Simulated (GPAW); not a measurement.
The S K edge of atom 3 in BaS3 (P-42_1m), with 1 S at 2.07 Å, 2 Ba at 3.25 Å, 2 Ba at 3.38 Å, 2 S at 3.43 to 3.50 Å and 5 S at 3.56 to 3.62 Å (12-fold, site symmetry m), was computed in 2 ways: full core hole (charged cell) and no core hole. Program and functional: GPAW, LDA, Gaussian full width 0.9 eV up to 4 eV, rising linearly to 3.5 eV at 25 eV; cells of 8 and 16 atoms (the run without a hole in the smaller).

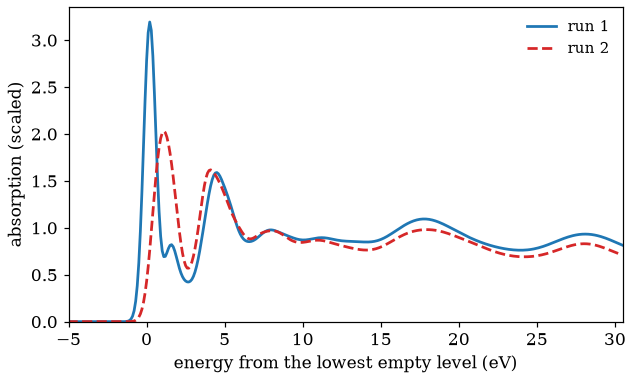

Each run is counted from its own lowest empty level or Fermi level and scaled to a mean of 1 over its first 20 eV.

Q: Which run is which?

Run 1: full core hole (charged cell) (area from −2 to 6 eV 7.9, main maxima 0.2 eV (3.19), 4.5 eV (1.59), 8.0 eV (0.98) and 17.8 eV (1.09)). Run 2: no core hole (area from −2 to 6 eV 7.7, main maxima 1.1 eV (2.03), 4.1 eV (1.62), 8.0 eV (0.97) and 17.9 eV (0.98)). With each curve scaled to its own mean, the area from −2 to 6 eV with the hole is 7.9 against 7.7, and the centre of weight from −1 to 20 eV moves by -0.0 eV (first and strongest maxima below 20 eV: 1.1 eV (2.03), 4.1 eV (1.62) and 17.9 eV (0.98) without the hole, 0.2 eV (3.19), 4.5 eV (1.59) and 17.8 eV (1.09) with it); the shape changes all the same, by 46 % r.m.s.

What the underlying runs cost (GPAW, LDA, BaS3, cutoff 430 eV), all on 4 MPI ranks of Arm Neoverse V2, shared host:

| run | atoms | k-mesh | spectrum's k-mesh | empty bands | core hole | wall time |
| --- | --- | --- | --- | --- | --- | --- |
| SCF | 8 | 4×4×6 | – | – | – | 38 s |
| core-level spectrum | 8 | 4×4×6 | 4×4×5 | 124 | – | 3.4 min |
| core-level spectrum | 16 | 3×3×3 | 4×4×4 | 244 | FCH | 16 min |

[Hosts, paths, dates, database ids (printed as entryN), source tags and the programs' standing remarks are cut or masked in the printed files.]

[Lists of maxima count a maximum above −3 eV only where it reaches 4 % of the highest in the window and stands out from its surroundings by 2 % of it (1.5 % where it reaches 55 %); shoulders and weaker maxima are passed over, and of the rest the first, up to two pre-edge ones and the few strongest are named.]
